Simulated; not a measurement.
# Thermal conductivity of MgO

Periclase (MgO, space group Fm3̄m, No. 225), with a = 4.161 Å. LDA force constants from the program, at the computed lattice constants; third-order terms from a 4 × 4 × 4 supercell, between atoms up to 5.2 Å apart, 25 × 25 × 25 phonon wavevectors.

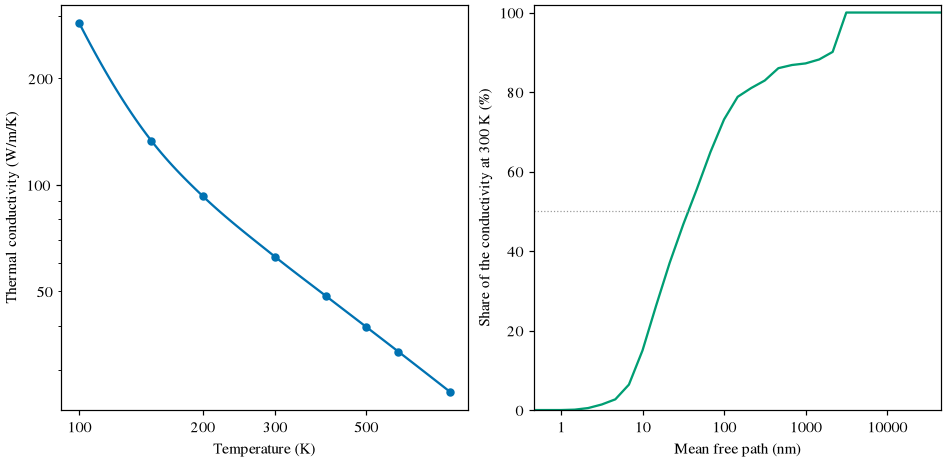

At 300 K the lattice conducts 63 W/m/K. From 300 K up the conductivity falls as T to the power −0.89, near but not exactly 1/T. Half of the heat at 300 K is carried by phonons with mean free paths under 37 nm. A film or grain of 40 nm would therefore conduct clearly worse than the bulk. Steps at the longest paths come from the finite mesh of wavevectors. Three-phonon scattering and scattering by natural isotopes are included in the relaxation-time approximation, which counts normal processes as resistive and so tends to lie low. Four-phonon processes, which would lower the values, aren't included, nor are surfaces and defects, which limit real samples at low temperature.

Measured cost: 4.1 min on 1 × NVIDIA GB200 (shared by up to 2 runs) with 18 threads of Arm Neoverse V2, shared host (finite-displacement phonons and thermal conductivity, LDA, MgO, 2 atoms in the unit cell, k-mesh 8×8×8, cutoff 420 eV, supercell 4×4×4, third-order supercell 4×4×4, dense mesh 25×25×25).
